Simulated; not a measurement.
# Neighbours in ThSiO₄, shell by shell

ThSiO₄, tetragonal, space group I4₁/amd (No. 141), a = 7.130 Å and c = 6.302 Å. The picture shows the structure after relaxing cell and atoms with PBEsol.

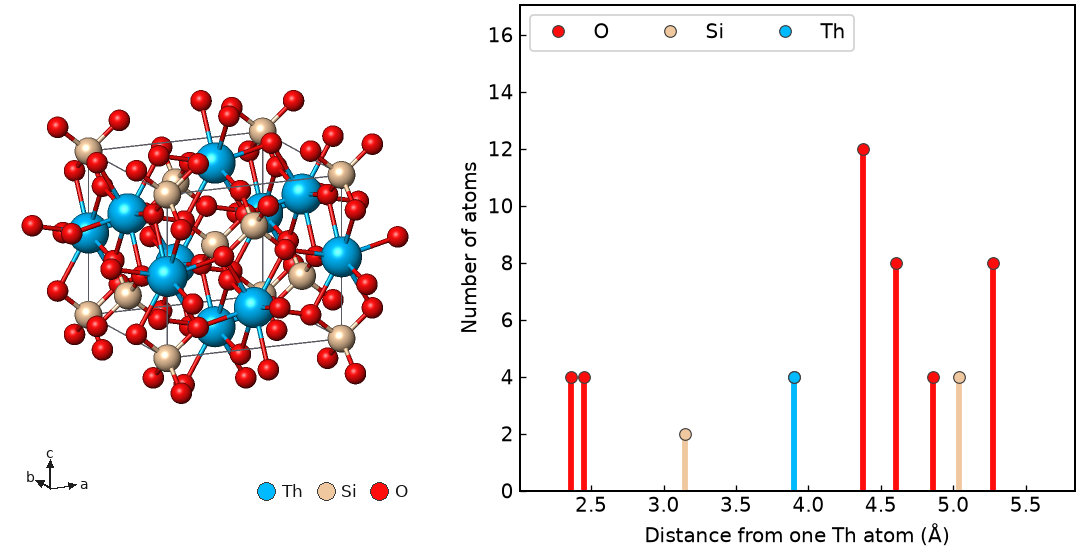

Counting outward from one Th, the atoms come in shells: 4 O at 2.36 Å, 4 O at 2.45 Å, 2 Si at 3.15 Å and 4 Si at 3.90 Å. These are the distances at which a pair distribution function of the crystal peaks. The nearest other Th atoms lie 3.90 Å away, 1.65 times as far as the first shell.

| distance (Å) | element | atoms |
| --- | --- | --- |
| 2.360 | O | 4 |
| 2.450 | O | 4 |
| 3.151 | Si | 2 |
| 3.897 | Si | 4 |
| 3.897 | Th | 4 |
| 4.377 | O | 12 |
| 4.605 | O | 8 |
| 4.857 | O | 4 |
| 5.041 | Si | 4 |
| 5.273 | O | 8 |

The structure is taken as given: this run doesn't tell whether it is the form that the compound takes at room conditions.

Cost of the run (cell relaxation, PBEsol, ThSiO4, 12 atoms, k-mesh 6×6×6, cutoff 420 eV): 28 s of wall time on 4 threads of Arm Neoverse V1, shared host.
